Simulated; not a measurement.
# Migration path: V_F in KPF₆

An F vacancy in KPF₆ (R3̄), in a supercell of 64 atoms with charge +1. A path for an F atom between two relaxed sites was found by the nudged elastic band method with five images, the highest of which climbs to the saddle (PBEsol). Points are images; the line only guides the eye.

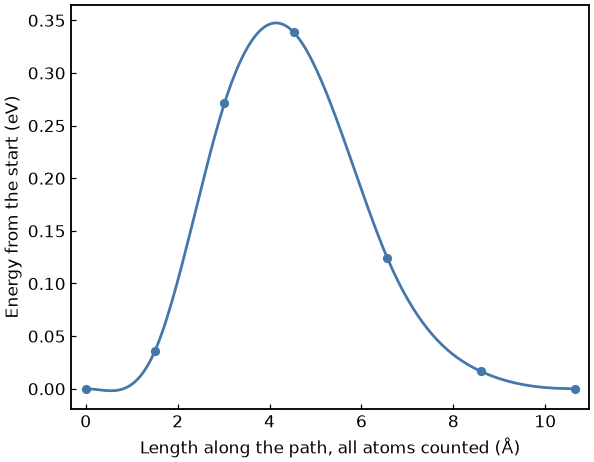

The barrier is 0.34 eV, the same both ways to within 0.01 eV. At the highest image the moving F atom is 1.90 Å from its nearest neighbour, a P atom, against 1.63 Å at the start. With an assumed attempt frequency of 10¹³ per second, that means about 2.1 × 10⁷ hops per second at 300 K. Charged cells stand in a uniform background. Whether KPF₆ takes this structure at room conditions isn't tested here.

Values given without a source come from calculations.

The run (nudged elastic band, PBEsol, K8P8F47, 63 atoms, charge +1, k-mesh 1×1×1, cutoff 420 eV) took 32 min on 4 threads of Arm Neoverse V1, shared host.
